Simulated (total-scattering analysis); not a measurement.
# Liquid Fe₄₇Co₅₃: neutron diffraction with two isotopes of Fe

The sample is liquid Fe₄₇Co₅₃ at 2070 K, 900 atoms in a periodic box. The method: classical molecular dynamics, 2NN MEAM potential (Wang, Kwon, Kim and Lee, npj Comput. Mater. 9, 60 (2023)). The density is 7.31 g/cm³. All curves are averages over 8.0 ps. How it was made: 900 atoms placed at random at 7.41 g/cm³, melted at 2440 K for 8 ps, cooled at 200 K/ps. Whether it lies above its melting point isn't tested. F(Q) was worked out twice from the same atoms, with all Fe as ⁵⁶Fe and as ⁵⁴Fe.

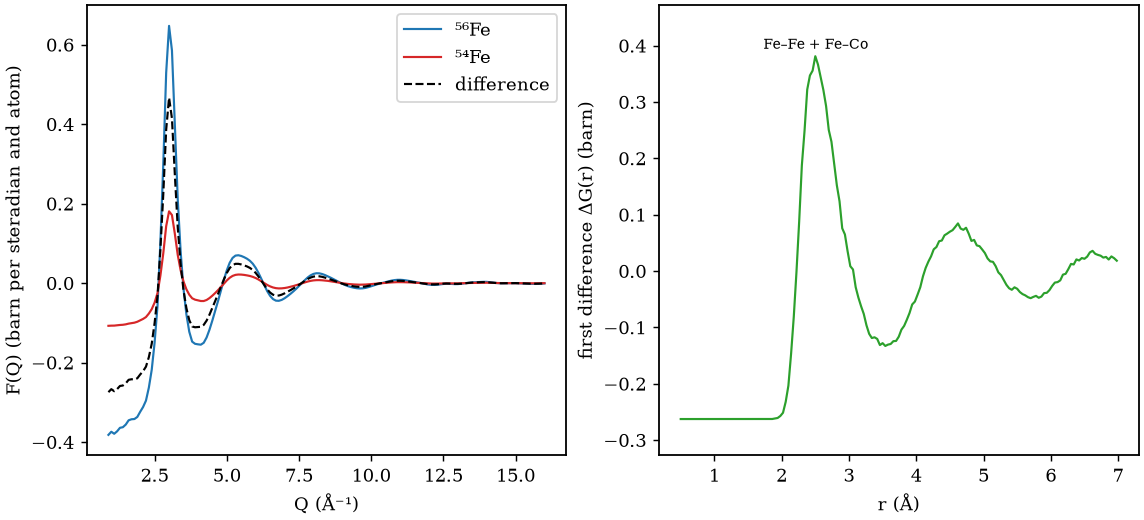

⁵⁶Fe scatters neutrons with a length of 10.10 fm, ⁵⁴Fe with 4.20 fm. All other atoms scatter as before, so in the difference of the two F(Q) every pair without Fe cancels. What is left weighs Fe–Fe with 72 % and Fe–Co with 28 %. The right panel shows the same difference by distance, taken straight from the pair functions: a peak at 2.51 Å for Fe–Fe and Fe–Co.

Measured cost: 2.8 min on 1 thread of Arm Neoverse V2, shared host (LAMMPS, dynamics of 12513 steps in all, Fe427Co473, 900 atoms).
